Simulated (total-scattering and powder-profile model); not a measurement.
# Rb₄CdCl₆: how vibrations blur the distances

Rb₄CdCl₆ (space group C2/c, No. 15), with a = 7.729 Å, b = 24.742 Å, c = 8.837 Å and β = 106.0° (computed by DFT). G(r) was computed for neutrons from the same positions with three strengths of thermal motion, and cut at Q = 35 Å⁻¹.

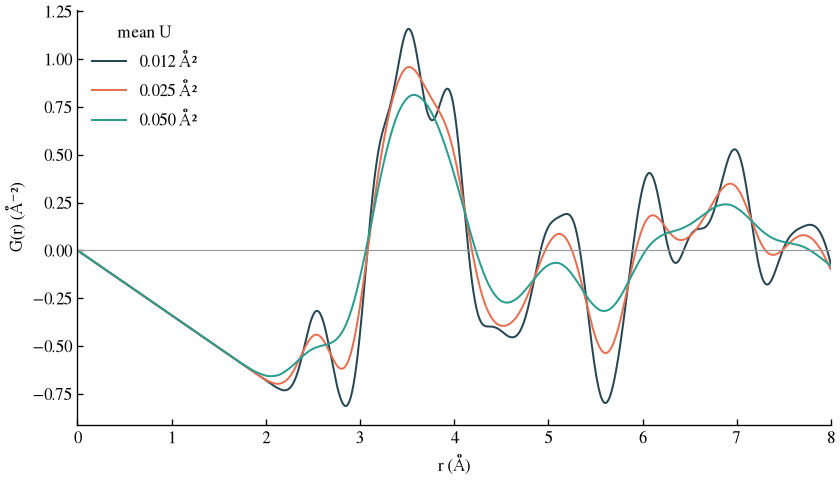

The highest peak shown, at 3.52 Å, sinks from 1.2 to 0.8 Å⁻² as the mean square displacement of the atoms (along one direction) goes from 0.012 to 0.050 Å². A pair's distance spreads by the displacements of both atoms, so its peak has the variance Uᵢ + Uⱼ; the number of pairs, and with it the area, stays. The model lets near neighbours move partly together, which keeps the first peaks sharper than the far ones. The structure is taken as given: this run doesn't tell whether it is the form that the compound takes at room conditions.
